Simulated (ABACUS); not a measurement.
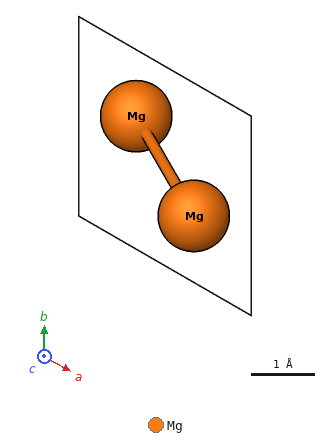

Figure 1. The input geometry (ball-and-stick view of the cell of the calculation, along the c axis). Near neighbours in the crystal (not all of them lie inside the picture): Mg has 12 Mg at 3.20 to 3.21 Å.

**Run report: Mg, band-structure run**

- system: Mg (2 atoms in the cell)
- method: Kohn-Sham DFT of a periodic cell, r2SCAN, SG15 ONCV 1.2 PBE, no spin polarisation (ABACUS 3.10.1)

The structure derives from an entry of the Crystallography Open Database. It belongs to a series of runs on one base structure; here: bands on the converged density.

**Input**
```
INPUT_PARAMETERS
suffix              Mg
calculation         nscf
basis_type          lcao
pseudo_dir          ./
orbital_dir         ./
symmetry            -1
dft_functional      MGGA_X_R2SCAN+MGGA_C_R2SCAN
ecutwfc             100.0
pseudo_rcut         10
nspin               1
nbands              20
ks_solver           genelpa
smearing_method     fd
smearing_sigma      0.00367493
scf_thr             1e-07
scf_nmax            100
mixing_type         broyden
mixing_beta         0.7
mixing_tau          1
init_chg            file
out_band            1
```

**File STRU**
```
ATOMIC_SPECIES
Mg 24.3050 Mg_ONCV_PBE-1.2.upf

NUMERICAL_ORBITAL
Mg_confined-atom_8au_3s2p1d.orb

LATTICE_CONSTANT
1.8897261246

LATTICE_VECTORS
3.2093000000 0.0000000000 0.0000000000
-1.6046500000 2.7793353284 0.0000000000
0.0000000000 0.0000000000 5.2103000000

ATOMIC_POSITIONS
Direct

Mg
0.0
2
0.6666666667 0.3333333333 0.7500000000 1 1 1
0.3333333333 0.6666666667 0.2500000000 1 1 1
```

**File KPT**
```
K_POINTS
12
Line
0.00000000 0.00000000 0.00000000 10 // G
0.50000000 0.00000000 0.00000000 10 // M
0.33333333 0.33333333 0.00000000 10 // K
0.00000000 0.00000000 0.00000000 10 // G
0.00000000 0.00000000 0.50000000 10 // A
0.50000000 0.00000000 0.50000000 10 // L
0.33333333 0.33333333 0.50000000 10 // H
0.00000000 0.00000000 0.50000000 1 // A
0.50000000 0.00000000 0.50000000 10 // L
0.50000000 0.00000000 0.00000000 1 // M
0.33333333 0.33333333 0.00000000 10 // K
0.33333333 0.33333333 0.50000000 1 // H
```

Command:
```bash
OMP_NUM_THREADS=1 mpirun -np 4 abacus > log
```

**Log**
```
ABACUS v3.10.1

               Atomic-orbital Based Ab-initio Computation at UStc

 ------------------------------------------------------------------------------------

 READING GENERAL INFORMATION
                           global_out_dir = OUT.Mg/
                           global_in_card = INPUT
                               pseudo_dir = ./
                              orbital_dir = ./
                                    DSIZE = 4
                                    GSIZE = 1

 READING UNITCELL INFORMATION
                                    ntype = 1
                  lattice constant (Bohr) = 1.88973
              lattice constant (Angstrom) = 1

 READING ATOM TYPE 1
                               atom label = Mg
                      L=0, number of zeta = 3
                      L=1, number of zeta = 2
                      L=2, number of zeta = 1
             number of atom for this type = 2

                        TOTAL ATOM NUMBER = 2
DIRECT COORDINATES
    atom                   x                   y                   z     mag                  vx                  vy                  vz
taud_Mg1            0.6666666667        0.3333333333        0.7500000000  0.0000        0.0000000000        0.0000000000        0.0000000000
taud_Mg2            0.3333333333        0.6666666667        0.2500000000  0.0000        0.0000000000        0.0000000000        0.0000000000

                          Volume (Bohr^3) = 313.625
                             Volume (A^3) = 46.4744

 Lattice vectors: (Cartesian coordinate: in unit of a_0)
              +3.2093                  +0                  +0
             -1.60465            +2.77934                  +0
                   +0                  +0             +5.2103
 Reciprocal vectors: (Cartesian coordinate: in unit of 2 pi/a_0)
            +0.311594           +0.179899                  -0
                   -0           +0.359798                  -0
                   +0                  -0           +0.191928
 The esolver type has been set to : ksdft_lcao

                PAO radial cut off (Bohr) = 10

 Read in pseudopotential file is Mg_ONCV_PBE-1.2.upf
                     pseudopotential type = NC
          exchange-correlation functional = PBE
                 nonlocal core correction = 0
                        valence electrons = 10
                                     lmax = 1
                           number of zeta = 0
                     number of projectors = 4
                           L of projector = 0
                           L of projector = 0
                           L of projector = 1
                           L of projector = 1
 XC functional updated to : MGGA_X_R2SCAN+MGGA_C_R2SCAN
          exchange-correlation functional = MGGA_X_R2SCAN+MGGA_C_R2SCAN
     initial pseudo atomic orbital number = 0

 SETUP THE ELECTRONS NUMBER
            electron number of element Mg = 10
      total electron number of element Mg = 20
            AUTOSET number of electrons:  = 20
                           occupied bands = 10
                                   NLOCAL = 28
                                   NBANDS = 20
                                   NBANDS = 20
                                   NLOCAL = 28

%%%%%%%%%%%%%%%%%%%%%%%%%%%%%%%%%%%%%%%%%%%%%%%%%%%%%%%%%%%%%%%%%%%%%%%%%%%%%%%%%%%%%%%%%%%%%%%%%%%%%%%%%%
 Warning: the number of valence electrons in pseudopotential > 2 for Mg: [Ne] 3s2
 Pseudopotentials with additional electrons can yield (more) accurate outcomes, but may be less efficient.
 If you're confident that your chosen pseudopotential is appropriate, you can safely ignore this warning.
%%%%%%%%%%%%%%%%%%%%%%%%%%%%%%%%%%%%%%%%%%%%%%%%%%%%%%%%%%%%%%%%%%%%%%%%%%%%%%%%%%%%%%%%%%%%%%%%%%%%%%%%%%

 SETUP THE PLANE WAVE BASIS
 energy cutoff for charge/potential (unit:Ry) = 400
            fft grid for charge/potential = [ 40, 40, 64 ]
                        fft grid division = [ 5, 5, 4 ]
        big fft grid for charge/potential = [ 8, 8, 16 ]
                                     nbxx = 256
                                     nrxx = 25600

 SETUP PLANE WAVES FOR CHARGE/POTENTIAL
                    number of plane waves = 42333
                         number of sticks = 1027

 PARALLEL PW FOR CHARGE/POTENTIAL
     PROC   COLUMNS(POT)             PW
        1            257          10585
        2            257          10583
        3            256          10582
        4            257          10583
 --------------- sum -------------------
        4           1027          42333
                            number of |g| = 1855
                                  max |g| = 36.1547
                                  min |g| = 0.129455

----------- Double Check Mixing Parameters Begin ------------
mixing_type: broyden
mixing_beta: 0.7
mixing_gg0: 1
mixing_gg0_min: 0.1
mixing_ndim: 8
----------- Double Check Mixing Parameters End ------------

 SETUP K-POINTS
                                    nspin = 1
                                   nkstot = 93
K-POINTS DIRECT COORDINATES
 KPOINTS    DIRECT_X    DIRECT_Y    DIRECT_Z  WEIGHT
       1  0.00000000  0.00000000  0.00000000  1.0000
       2  0.05000000  0.00000000  0.00000000  1.0000
       3  0.10000000  0.00000000  0.00000000  1.0000
       4  0.15000000  0.00000000  0.00000000  1.0000
       5  0.20000000  0.00000000  0.00000000  1.0000
       6  0.25000000  0.00000000  0.00000000  1.0000
       7  0.30000000  0.00000000  0.00000000  1.0000
       8  0.35000000  0.00000000  0.00000000  1.0000
       9  0.40000000  0.00000000  0.00000000  1.0000
      10  0.45000000  0.00000000  0.00000000  1.0000
      11  0.50000000  0.00000000  0.00000000  1.0000
      12  0.48333333  0.03333333  0.00000000  1.0000
      13  0.46666667  0.06666667  0.00000000  1.0000
      14  0.45000000  0.10000000  0.00000000  1.0000
      15  0.43333333  0.13333333  0.00000000  1.0000
      16  0.41666666  0.16666666  0.00000000  1.0000
      17  0.40000000  0.20000000  0.00000000  1.0000
      18  0.38333333  0.23333333  0.00000000  1.0000
      19  0.36666666  0.26666666  0.00000000  1.0000
      20  0.35000000  0.30000000  0.00000000  1.0000
      21  0.33333333  0.33333333  0.00000000  1.0000
      22  0.30000000  0.30000000  0.00000000  1.0000
      23  0.26666666  0.26666666  0.00000000  1.0000
      24  0.23333333  0.23333333  0.00000000  1.0000
      25  0.20000000  0.20000000  0.00000000  1.0000
      26  0.16666666  0.16666666  0.00000000  1.0000
      27  0.13333333  0.13333333  0.00000000  1.0000
      28  0.10000000  0.10000000  0.00000000  1.0000
      29  0.06666667  0.06666667  0.00000000  1.0000
      30  0.03333333  0.03333333  0.00000000  1.0000
[... 63 further k points ...]

           k-point number in this process = 93
       minimum distributed K point number = 93

[... K-POINTS CARTESIAN COORDINATES: 93 rows ...]

[... K-POINTS DIRECT COORDINATES: 93 rows ...]

 SETUP PLANE WAVES FOR WAVE FUNCTIONS
     energy cutoff for wavefunc (unit:Ry) = 100
              fft grid for wave functions = [ 40, 40, 64 ]
                    number of plane waves = 6627
                         number of sticks = 295

 PARALLEL PW FOR WAVE FUNCTIONS
     PROC   COLUMNS(POT)             PW
        1             73           1655
        2             74           1658
        3             74           1656
        4             74           1658
 --------------- sum -------------------
        4            295           6627

 SET NONLOCAL PSEUDOPOTENTIAL PROJECTORS
 max number of nonlocal projetors among all species is 4

 -------------------------------------------
 NONSELF-CONSISTENT
 -------------------------------------------

 SETUP SEARCHING RADIUS FOR PROGRAM TO SEARCH ADJACENT ATOMS
                  longest orb rcut (Bohr) = 8
   longest nonlocal projector rcut (Bohr) = 2.54
                     search radius (Bohr) = 21.1
              searching radius is (Bohr)) = 21.1
         searching radius unit is (Bohr)) = 1.89
                         PeriodicBoundary = 1
                        Radius(unit:lat0) = 11.2
                                   glayer = [ 6, 6, 4 ]
                             glayer_minus = [ 5, 5, 3 ]

Find the coordinate range of the input atom(unit:lat0).
                                  min_tau = [ -24.1, -13, -14.3 ]
                                  max_tau = [ 25.7, 15.7, 19.5 ]
                                BoxNumber = [ 11, 11, 7 ]

 SETUP EXTENDED REAL SPACE GRID FOR GRID INTEGRATION
                          real space grid = [ 40, 40, 64 ]
                 big cell numbers in grid = [ 8, 8, 16 ]
             meshcell numbers in big cell = [ 5, 5, 4 ]
                        extended fft grid = [ 13, 13, 14 ]
                dimension of extened grid = [ 35, 35, 45 ]
                            UnitCellTotal = 75
              Atom number in sub-FFT-grid = 2
    Local orbitals number in sub-FFT-grid = 28
                                ParaV.nnr = 22246
                                 init_chg = file
 try to read charge from file
 Read in the charge density: OUT.Mg//Mg-CHARGE-DENSITY.restart
 try to read kinetic energy density from file
 Read in the kinetic energy density: OUT.Mg//Mg-TAU-DENSITY.restart

 LCAO ALGORITHM --------------- ION=   1  ELEC=   1--------------------------------
[... levels at 93 k points of this process ...]

 Density error is 0.00000000000
----------------------------------------------------------
     Energy           Rydberg                 eV
----------------------------------------------------------
 E_KohnSham     -217.4365474060      -2958.3759981684
 E_KS(sigma->0) -217.4360280271      -2958.3689316557
 E_Harris       -217.4365474060      -2958.3759981684
 E_band         -54.0135119626       -734.8915316828
 E_one_elec     -148.8540436495      -2025.2631639734
 E_Hartree      66.4704911009        904.3774278310
 E_xc           -27.9356328831       -380.0837844468
 E_Ewald        -107.1163232165      -1457.3923445538
 E_entropy(-TS) -0.0010387578        -0.0141330254
 E_descf        0.0000000000         0.0000000000
 E_exx          0.0000000000         0.0000000000
 E_Fermi        0.4375287802         5.9528844493
----------------------------------------------------------

 charge density convergence is achieved
 final etot is -2958.3759982 eV
 EFERMI = 5.9528844493 eV

 STATE ENERGY(eV) AND OCCUPATIONS    NSPIN == 1
 1/93 kpoint (Cartesian) = 0.0000 0.0000 0.0000 (1319 pws)
       1       -73.2368      0.0215054
       2       -73.2339      0.0215054
       3       -37.9912      0.0215054
       4       -37.9741      0.0215054
       5       -37.9741      0.0215054
       6       -37.9694      0.0215054
       7       -37.9694      0.0215054
       8       -37.9591      0.0215054
       9       -1.23528      0.0215054
      10        4.31552      0.0215054
      11        4.95637      0.0215054
      12        19.4480        0.00000
      13        19.4480        0.00000
      14        22.1413        0.00000
      15        22.1413        0.00000
      16        22.6797        0.00000
      17        22.9800        0.00000
      18        29.1473        0.00000
      19        34.8174        0.00000
      20        35.8668        0.00000

 2/93 kpoint (Cartesian) = 0.015580 0.0089950 0.0000 (1323 pws)
       1       -73.2367      0.0215054
       2       -73.2339      0.0215054
       3       -37.9909      0.0215054
       4       -37.9746      0.0215054
       5       -37.9743      0.0215054
       6       -37.9700      0.0215054
       7       -37.9695      0.0215054
       8       -37.9592      0.0215054
       9       -1.18258      0.0215054
      10        4.36964      0.0215054
      11        5.01092      0.0215054
      12        18.5414        0.00000
      13        18.9687        0.00000
      14        21.8914        0.00000
      15        22.3696        0.00000
      16        22.8675        0.00000
      17        23.3147        0.00000
      18        29.4366        0.00000
      19        34.9598        0.00000
      20        35.5935        0.00000

 3/93 kpoint (Cartesian) = 0.031159 0.017990 0.0000 (1327 pws)
       1       -73.2366      0.0215054
       2       -73.2338      0.0215054
       3       -37.9902      0.0215054
       4       -37.9763      0.0215054
       5       -37.9748      0.0215054
       6       -37.9718      0.0215054
       7       -37.9698      0.0215054
       8       -37.9595      0.0215054
       9       -1.02460      0.0215054
      10        4.53278      0.0215054
      11        5.17397      0.0215054
      12        16.8307        0.00000
      13        18.0041        0.00000
      14        21.1289        0.00000
      15        22.4979        0.00000
      16        22.5765        0.00000
      17        24.2421        0.00000
      18        29.7530        0.00000
      19        34.8156        0.00000
      20        35.9918        0.00000

 4/93 kpoint (Cartesian) = 0.046739 0.026985 0.0000 (1327 pws)
       1       -73.2363      0.0215054
       2       -73.2337      0.0215054
       3       -37.9890      0.0215054
       4       -37.9789      0.0215054
       5       -37.9755      0.0215054
       6       -37.9744      0.0215054
       7       -37.9703      0.0215054
       8       -37.9600      0.0215054
       9      -0.761743      0.0215054
      10        4.80712      0.0215054
      11        5.44351      0.0215046
      12        14.9597    1.25992e-80
      13        17.0031        0.00000
      14        20.1350        0.00000
      15        21.7962        0.00000
      16        22.4037        0.00000
      17        24.0470        0.00000
      18        29.8838        0.00000
      19        34.9517        0.00000
      20        36.8964        0.00000

 5/93 kpoint (Cartesian) = 0.062319 0.035980 0.0000 (1325 pws)
       1       -73.2359      0.0215054
       2       -73.2335      0.0215054
       3       -37.9873      0.0215054
       4       -37.9821      0.0215054
       5       -37.9777      0.0215054
       6       -37.9765      0.0215054
       7       -37.9709      0.0215054
       8       -37.9607      0.0215054
       9      -0.394704      0.0215054
      10        5.19603      0.0215054
      11        5.81519      0.0202180
      12        13.0606    3.93945e-64
      13        16.1139        0.00000
      14        19.0021        0.00000
      15        20.7063        0.00000
      16        21.9346        0.00000
      17        22.3379        0.00000
      18        29.8168        0.00000
      19        35.3760        0.00000
      20        36.3342        0.00000

 6/93 kpoint (Cartesian) = 0.077899 0.044975 0.0000 (1325 pws)
       1       -73.2355      0.0215054
       2       -73.2333      0.0215054
       3       -37.9857      0.0215054
       4       -37.9854      0.0215054
       5       -37.9814      0.0215054
       6       -37.9776      0.0215054
       7       -37.9715      0.0215054
       8       -37.9616      0.0215054
       9      0.0754353      0.0215054
      10        5.70347      0.0213598
      11        6.27727    3.26797e-05
      12        11.1760    9.22380e-48
      13        15.3765    3.02099e-84
      14        17.7089        0.00000
      15        19.2571        0.00000
      16        20.1236        0.00000
      17        21.3584        0.00000
      18        28.8909        0.00000
      19        35.7427        0.00000
      20        35.8940        0.00000

[... levels at 87 further k points ...]

 --------------------------------------------
 !FINAL_ETOT_IS -2958.375998168415 eV
 --------------------------------------------

 Output bands in file: OUT.Mg/BANDS_1.dat
```

**Standard output**
```
ABACUS v3.10.1

               Atomic-orbital Based Ab-initio Computation at UStc

 dft_functional readin is: MGGA_X_R2SCAN+MGGA_C_R2SCAN
 dft_functional in pseudopot file is: PBE
 Please make sure this is what you need

%%%%%%%%%%%%%%%%%%%%%%%%%%%%%%%%%%%%%%%%%%%%%%%%%%%%%%%%%%%%%%%%%%%%%%%%%%%%%%%%%%%%%%%%%%%%%%%%%%%%%%%%%
 Warning: the number of valence electrons in pseudopotential > 2 for Mg: [Ne] 3s2
 Pseudopotentials with additional electrons can yield (more) accurate outcomes, but may be less efficient.
 If you're confident that your chosen pseudopotential is appropriate, you can safely ignore this warning.
%%%%%%%%%%%%%%%%%%%%%%%%%%%%%%%%%%%%%%%%%%%%%%%%%%%%%%%%%%%%%%%%%%%%%%%%%%%%%%%%%%%%%%%%%%%%%%%%%%%%%%%%%

 UNIFORM GRID DIM        : 40 * 40 * 64
 UNIFORM GRID DIM(BIG)   : 8 * 8 * 16
func,idMGGA_X_R2SCAN 497
func,idMGGA_C_R2SCAN 498
 ---------------------------------------------------------
 ---------------------------------------------------------
 SPIN    KPOINTS         PROCESSORS  THREADS     NBASE
 1       93              4           4           28
 ---------------------------------------------------------
 Use Systematically Improvable Atomic bases
 ---------------------------------------------------------
 ELEMENT ORBITALS        NBASE       NATOM       XC
 Mg      3s2p1d-8au      14          2
 ---------------------------------------------------------
 Initial plane wave basis and FFT box
 ---------------------------------------------------------
 -------------------------------------------
 NONSELF-CONSISTENT :
 -------------------------------------------
 START CHARGE      : file
 ITER       ETOT/eV          EDIFF/eV         DRHO         DKIN     TIME/s
 GE1     -2.95837600e+03   0.00000000e+00   0.0000e+00   0.0000e+00   0.67
```

**Summary**

```json
{"quantity": "outcome", "value": "converged"}
{"quantity": "space group (tolerance 0.01 Å)", "value": "P6₃/mmc (194)"}
{"quantity": "electrons treated", "value": "20"}
{"quantity": "Fermi energy of the self-consistent step", "value": "6.310 eV"}
{"quantity": "hardware", "value": "4 threads of Intel Xeon (Sapphire Rapids), 16 GiB of memory available, shared host"}
{"quantity": "wall time", "value": "0.98 s (CPU time 3.7 s)"}
{"quantity": "peak memory", "value": "0.4 GiB"}
```

**Remarks**

Points of doubt noted for this run: home made orbitals.
